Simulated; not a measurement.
# X-ray emission from the valence band of Al₂Ru

Al₂Ru, tetragonal, space group I4/mmm (No. 139), with a = 3.121 Å and c = 8.444 Å. An r²SCAN calculation by the program (a plane-wave cutoff of 500 eV and 18 × 18 × 18 k-points); the density of states was taken on 24 × 24 × 24 k-points. Each emission line was made from the density of states around the emitting atom, broadened by 0.8 eV (Gaussian, full width), by the core hole's lifetime and by 0.03 eV more for each eV of depth, for the lifetime of the hole that is left in the band, without transition matrix elements; energies count from the Fermi level, not from the core level.

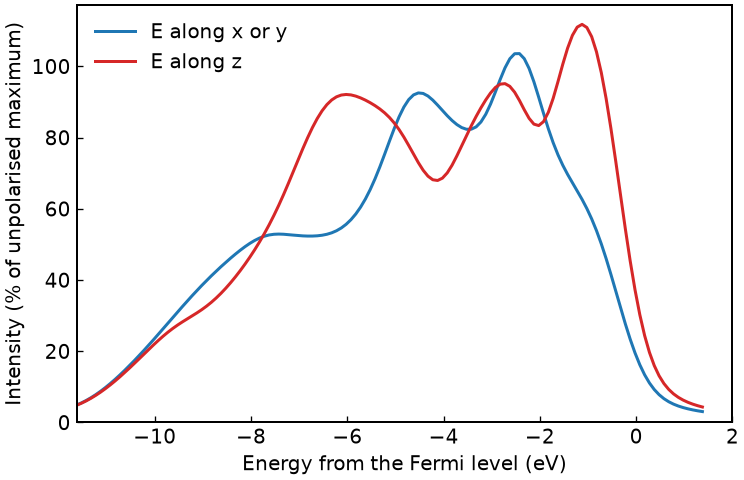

Peaks of over 60 % of a curve's maximum lie at −4.5 and −2.4 eV with E along x or y; −6.0, −2.7 and −1.1 eV with E along z. The Al K-beta line shows p states of Al, and light polarised along an axis picks the p orbitals that point along it. The difference between the curves is the anisotropy of these orbitals in the crystal.

The structure is taken as given: this run doesn't tell whether it is the form that the compound takes at room conditions.

The run (SCF, bands and DOS, r2SCAN, Al2Ru, 3 atoms, k-mesh 18×18×18, cutoff 500 eV, dense mesh 24×24×24) took 16 s on 4 threads of Intel Xeon Platinum 8559C (Emerald Rapids), shared host.
